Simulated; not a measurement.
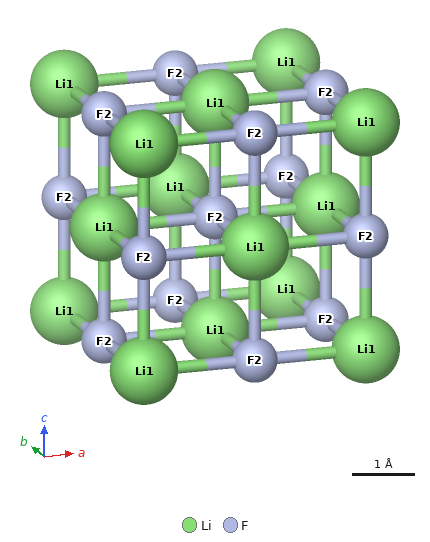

Fig. 1: The structure as given in the input (ball-and-stick view of the cell 4 times as large as that of the calculation, set on its symmetry axes, seen slightly off an axis; atoms are numbered from 1 in the order of the input). Near neighbours in the crystal (not all of them lie inside the picture): Li has 6 F at 1.91 Å; F has 6 Li at 1.91 Å.

# Phonon calculation of LiF

System: LiF (Fm-3m, 2 atoms in the cell).
Method: DFT, PBEsol, PAW with the program's default frozen-core files, scalar-relativistic; harmonic phonons by finite displacements, no spin polarisation.

The structure derives from an entry of the Crystallography Open Database. It belongs to a series of runs on one base structure; here: zone-centre phonons by PAW under 15 GPa. Figures and captions count atoms from 1; the log counts them from 0 in places.

## The input
```yaml
crystal:
  lattice:
    - [1.90531425084, 1.90531425084, 0.0]
    - [-1.90531425084, 1.90531425084, 0.0]
    - [0.0, 1.90531425084, 1.90531425084]
  atoms:
    - { symbol: Li, position: [0.0, 0.0, 0.0] }
    - { symbol: F, position: [0.5, 0.5, 0.0] }
kpoints:
  mp_grid: { grid: [10, 10, 10] }
scf:
  occupations: { method: fixed }
hamiltonian:
  xc: pbesol
  pseudopotentials: { kind: paw }
phonons:
  supercell: [1, 1, 1]
```

Launch command:
```bash
dft run input.yaml --threads 1 --pin off --max-ram 3072MiB --backend cpu --events-out ev --progress --plain --runs-dir out
```

## Log
```
Engine: dft, x86_64-unknown-linux-gnu
Pseudopotentials: kind: paw
Pseudopotential: Li, paw, valence charge 3, recommended cutoff 420 eV (normal), Li.paw
Pseudopotential: F, paw, valence charge 7, recommended cutoff 420 eV (normal), F.paw
Functional definition: PBEsol
  exchange = pbesol_x
  correlation = pbesol_c
Crystal: 2 atoms, lattice volume = 13.833 Å³
Basis set: ecut = 420 eV, 283 PW (Γ), exchange–correlation on 40×40×40 points (8 copies of the dense FFT grid, shifted against one another)
Bands: 9, of which v1, the nominal top of the filled ones, is band 5 counted from 1 (4 counted from 0)
Symmetry: 48 space group operations
k-points: 47 of 1000
Non-local potential: Li, projectors of the file, l = 0: 3, l = 1: 2, l = 2: 1
Non-local potential: F, projectors of the file, l = 0: 2, l = 1: 2, l = 2: 1
PAW form: soft (Blöchl's): semilocal exchange-correlation on the pseudo side does not see the compensation charge
PAW frozen core: F, regenerated for the run's functional, and the local potential with it (the file was generated under x = pbe(κ = 0.804, μ = 0.2195149727645171), c = pbe(β = 0.06672455060314922))
PAW one-centre angular grid: Li, 110 points (default); XC on 64 Gauss nodes
PAW one-centre angular grid: F, 110 points (default); XC on 64 Gauss nodes
Initial density: superposition of atomic densities (neutral atoms: chi_scale 0, normalization atom), corrected by the library's trained network
Initial wavefunctions: pseudopotential atomic-orbital guess
Functional: x = pbesol(κ = 0.804, μ = 0.12345679012345678), c = pbesol(β = 0.046)
SCF iter   1: F=—  HF=-1006.472816 eV  |F-HF|=—  |Δ(HF+E_count)|=         —  Δρ=1.75e-2  dr2=2.51e-2  ethr=1.77e-3  ⟨swp⟩=3.7  Hψ=2341  notcnv=0  defer=77
preconditioner: auto → none  [insulator: Δε(μ)=10.392 eV  Ē_g=24.241 eV  n_scr=0 (ndim 8)  ℏωp=28.2 eV  f_vac=0.000  ε∞_Penn≈2.4]
SCF iter   2: F=—  HF=-1006.464664 eV  |F-HF|=—  |Δ(HF+E_count)|=   8.15e-3  Δρ=5.72e-3  dr2=1.95e-3  ethr=2.51e-4  ⟨swp⟩=2.9  Hψ=1075  notcnv=0  defer=89
SCF iter   3: F=—  HF=-1006.463904 eV  |F-HF|=—  |Δ(HF+E_count)|=   7.59e-4  Δρ=9.55e-4  dr2=5.35e-5  ethr=1.95e-5  ⟨swp⟩=2.4  Hψ=669  notcnv=0  defer=92
SCF iter   4: F=—  HF=-1006.463882 eV  |F-HF|=—  |Δ(HF+E_count)|=   2.22e-5  Δρ=1.45e-4  dr2=7.52e-7  ethr=5.35e-7  ⟨swp⟩=2.5  Hψ=692  notcnv=0  defer=49
SCF iter   5: F=—  HF=-1006.463883 eV  |F-HF|=—  |Δ(HF+E_count)|=   8.11e-7  Δρ=3.38e-5  dr2=1.00e-7  ethr=7.52e-9  ⟨swp⟩=2.3  Hψ=599  notcnv=0
SCF iter   6: F=—  HF=-1006.463883 eV  |F-HF|=—  |Δ(HF+E_count)|=   2.39e-8  Δρ=2.04e-6  dr2=3.61e-10  ethr=1.00e-9  ⟨swp⟩=2.5  Hψ=581  notcnv=0
SCF iter   7: F=-1006.463883 eV  HF=-1006.463883 eV  |F-HF|=9.09e-13  |Δ(HF+E_count)|=  4.75e-11  Δρ=1.40e-7  dr2=1.47e-12  ethr=1.00e-12  ⟨swp⟩=5.0  Hψ=1817  notcnv=0
SCF 1 converged in 7 iterations: F = -1006.463883 eV  dr2 = 1.47e-12
  greatest PAW one-centre occupation: 1.000 electrons in one spin orbital (limit 2), on the Li atom at site 0 (counted from 0), in its partial waves of l = 0
Symmetry: 8 space group operations
k-points: 102 of 1000 (time reversal used)
Initial density: handed on by an earlier stage of this run
Initial wavefunctions: those handed on with the density
iter 1 solved again at ethr=9.61e-8 eV; its pass at ethr=3.10e-3 eV (dr2=9.61e-6 eV) is discarded
SCF iter   1: F=—  HF=-1006.463865 eV  |F-HF|=—  |Δ(HF+E_count)|=         —  Δρ=3.87e-4  dr2=9.82e-6  ethr=9.61e-8  ⟨swp⟩=1.7  Hψ=5925  notcnv=0  defer=116
preconditioner: auto → none  [insulator: Δε(μ)=10.546 eV  Ē_g=24.384 eV  n_scr=0 (ndim 8)  ℏωp=28.2 eV  f_vac=0.000  ε∞_Penn≈2.3]
SCF iter   2: F=—  HF=-1006.463872 eV  |F-HF|=—  |Δ(HF+E_count)|=   6.37e-6  Δρ=1.81e-4  dr2=1.98e-6  ethr=9.61e-8  ⟨swp⟩=1.0  Hψ=918  notcnv=0  defer=2
SCF iter   3: F=—  HF=-1006.463871 eV  |F-HF|=—  |Δ(HF+E_count)|=   2.41e-7  Δρ=1.33e-5  dr2=1.02e-8  ethr=1.98e-8  ⟨swp⟩=1.0  Hψ=921  notcnv=0
SCF iter   4: F=—  HF=-1006.463872 eV  |F-HF|=—  |Δ(HF+E_count)|=   5.11e-7  Δρ=8.86e-6  dr2=5.66e-9  ethr=1.02e-10  ⟨swp⟩=2.0  Hψ=1326  notcnv=0
SCF iter   5: F=—  HF=-1006.463872 eV  |F-HF|=—  |Δ(HF+E_count)|=   1.53e-9  Δρ=1.43e-6  dr2=8.28e-11  ethr=5.66e-11  ⟨swp⟩=2.5  Hψ=1257  notcnv=0
SCF iter   6: F=-1006.463872 eV  HF=-1006.463872 eV  |F-HF|=1.14e-13  |Δ(HF+E_count)|=  1.22e-10  Δρ=1.02e-7  dr2=5.84e-13  ethr=1.00e-12  ⟨swp⟩=4.2  Hψ=2876  notcnv=0
SCF 2 converged in 6 iterations: F = -1006.463872 eV  dr2 = 5.84e-13
iter 1 solved again at ethr=1.85e-8 eV; its pass at ethr=3.10e-3 eV (dr2=1.85e-6 eV) is discarded
SCF iter   1: F=—  HF=-1006.463868 eV  |F-HF|=—  |Δ(HF+E_count)|=         —  Δρ=3.46e-4  dr2=2.77e-6  ethr=1.85e-8  ⟨swp⟩=2.0  Hψ=6227  notcnv=0  defer=111
SCF iter   2: F=—  HF=-1006.463873 eV  |F-HF|=—  |Δ(HF+E_count)|=   4.96e-6  Δρ=1.61e-4  dr2=5.51e-7  ethr=1.85e-8  ⟨swp⟩=2.2  Hψ=1234  notcnv=0  defer=3
SCF iter   3: F=—  HF=-1006.463872 eV  |F-HF|=—  |Δ(HF+E_count)|=   1.14e-6  Δρ=1.92e-5  dr2=1.48e-8  ethr=5.51e-9  ⟨swp⟩=2.0  Hψ=1239  notcnv=0
SCF iter   4: F=—  HF=-1006.463872 eV  |F-HF|=—  |Δ(HF+E_count)|=   7.89e-9  Δρ=1.13e-5  dr2=9.51e-9  ethr=1.48e-10  ⟨swp⟩=2.0  Hψ=1320  notcnv=0
SCF iter   5: F=—  HF=-1006.463872 eV  |F-HF|=—  |Δ(HF+E_count)|=   3.12e-9  Δρ=1.04e-6  dr2=2.05e-11  ethr=9.51e-11  ⟨swp⟩=2.5  Hψ=1258  notcnv=0
SCF iter   6: F=-1006.463872 eV  HF=-1006.463872 eV  |F-HF|=2.27e-13  |Δ(HF+E_count)|=  3.41e-12  Δρ=9.58e-8  dr2=4.80e-13  ethr=1.00e-12  ⟨swp⟩=4.2  Hψ=2853  notcnv=0
SCF 3 converged in 6 iterations: F = -1006.463872 eV  dr2 = 4.80e-13
SCF converged after 7 iterations
Free energy (F): -1006.463883 eV
Harris-Foulkes:  -1006.463883 eV  (|F-HF|=9.09e-13)
Internal energy: -1006.463883 eV  (E = F + TS)
E sigma→0 (E₀):  -1006.463883 eV
Fermi energy:    2.386168 eV
--- Per-component energies (eV) ---
  E_band       = -104.123486
  E_kinetic    = 232.311261
  E_local      = -590.654785  (includes V_loc(G=0)·N_el)
  E_nonlocal   = 41.189838
  E_hartree    = 204.347883
  E_xc         = -90.968992
  E_vxc        = -117.511133  (∫ρ·V_xc dr)
  E_paw        = -213.823134  (= ΣΔE_a)
  E_vpaw       = -78.156369  (= ΣTr[D̂ρ^β])
  E_aug_tail   = 0.001904  (compensation charges beyond the density's cutoff)
  E_ewald      = -588.910300
  E_core_change = 0.042443  (= ΣΔE_core)
  E_smearing   = -0.000000  (= −TS)
  E_closure    = 0.000000  (closes the sum)
  Σ components = -1006.463883   (vs F -1006.463883, Δ=0.00e0)
--- Forces (eV/Å), atoms counted from 1 ---
  atom   1  Li     0.00000000     0.00000000    -0.00000000
  atom   2  F     -0.00000000    -0.00000000     0.00000000
  max |Σ_I F_I| component: 5.18e-30 eV/Å
--- Band table (eV; the first three rows and the last of 47) ---
  k-point 0: bands = ["-37.5385", "-17.9694", "2.3862", "2.3862", "2.3862", "12.9322", "28.1368", "28.1368", "28.1368"]
  k-point 1: bands = ["-37.5222", "-17.9035", "2.0846", "2.2570", "2.2570", "13.3390", "25.7252", "26.1716", "26.1716"]
  k-point 2: bands = ["-37.4807", "-17.7072", "1.2169", "1.9239", "1.9239", "14.4945", "22.9799", "24.5495", "24.9947"]
  k-point 46: bands = ["-37.3794", "-17.0780", "-0.3594", "-0.1127", "1.4808", "17.8727", "18.7576", "21.8851", "23.7698"]
--- Phonons: 2 displaced members + reference (amplitude 0.0025 Å, Σ member SCF iterations 12) ---
  symmetry images taken by strict's conditions (phonons.symmetry_images: auto; settled by no image being taken that strict refuses)
  ASR residual: 2.440e-4 → 0.000e0 eV/Å²; symmetrization residual: 2.155e-4 eV/Å²
  largest component of a force at the reference: 5.3e-30 eV/Å
  ASR residual per site (eV/Å²): 2.44e-4 1.24e-4
  Γ frequencies (cm⁻¹): 0.00 0.00 0.00 429.90 429.90 429.90
  density of states and harmonic sums: on the 28×28×32 q-mesh, interpolated from the force constants of a 1×1×1 supercell (no non-analytic term)
  largest difference from the sums on the solved wave vectors: F 3.65e-1 eV, S 6.24e-4 and C_V 2.58e-4 eV/K
  zero-point energy: 0.107181 eV/cell   skipped modes (ω ≤ 0): 3   left out of the sums: 1.99e-5 of the cell's modes: C_V's classical limit lies that fraction below 3 k_B per atom; for a crystal, a wire or a layer, F and S can be off by more, and a phonons.interpolated_qmesh denser along its periods is the remedy for the sampling
```

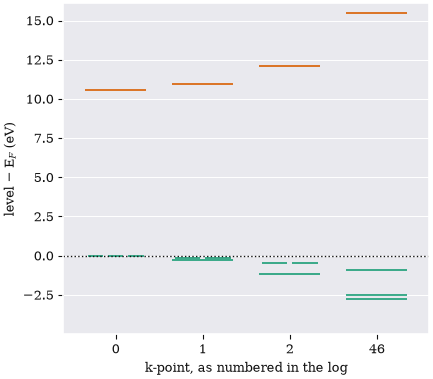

Fig. 2: Kohn–Sham levels near the Fermi level (dotted) at the few k-points that the log prints; levels within 0.02 eV of each other stand side by side. Among these points the highest filled and lowest empty levels are 10.55 eV apart, which is the gap on the mesh.

## Results in brief

```csv
quantity,value
outcome,converged
space group (tolerance 0.01 Å),Fm-3m (225)
electrons treated,10
free energy,−1006.4639 eV
Fermi energy,2.386 eV
gap on the k-point mesh,10.55 eV
largest force (length of the vector),under 0.001 eV/Å
hardware,"1 thread of Intel Xeon (Sapphire Rapids), 64 GiB of memory available, shared host"
wall time,5.5 s
peak memory,0.31 GiB
```
